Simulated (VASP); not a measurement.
# Band structure of ZnSe, by element

Stilleite (ZnSe) (space group F4̄3m, No. 216); a = 5.668 Å. An r²SCAN calculation by VASP (a plane-wave cutoff of 350 eV and 6 × 6 × 6 k-points). The size of the dots shows how much of each state lies on each element, as shares of the weight projected on atoms.

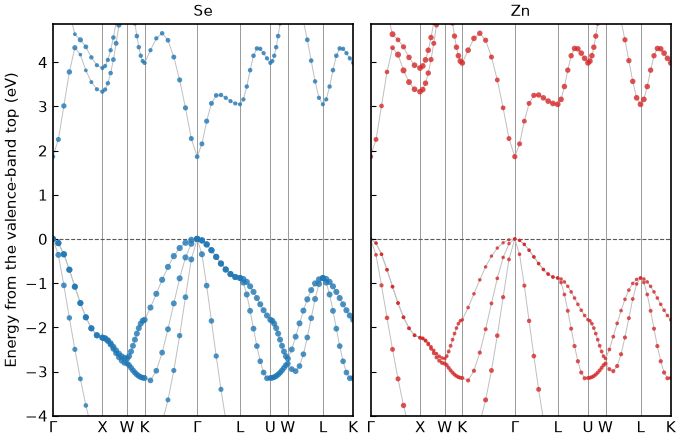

At the valence-band top, at Γ, 78 % of the weight lies on Se and 22 % on Zn. At the conduction-band bottom, at Γ, 55 % of the weight lies on Zn and 45 % on Se. Both band edges lie at Γ on this path. The smallest gap on the path, 1.86 eV, is a vertical one to within 0.01 eV. Spin–orbit coupling isn't included.

Measured cost: 10 s on 4 MPI ranks of Intel Xeon 6975P-C (Granite Rapids), shared host (VASP, SCF and bands, r2SCAN, ZnSe, 2 atoms, k-mesh 6×6×6, cutoff 350 eV).
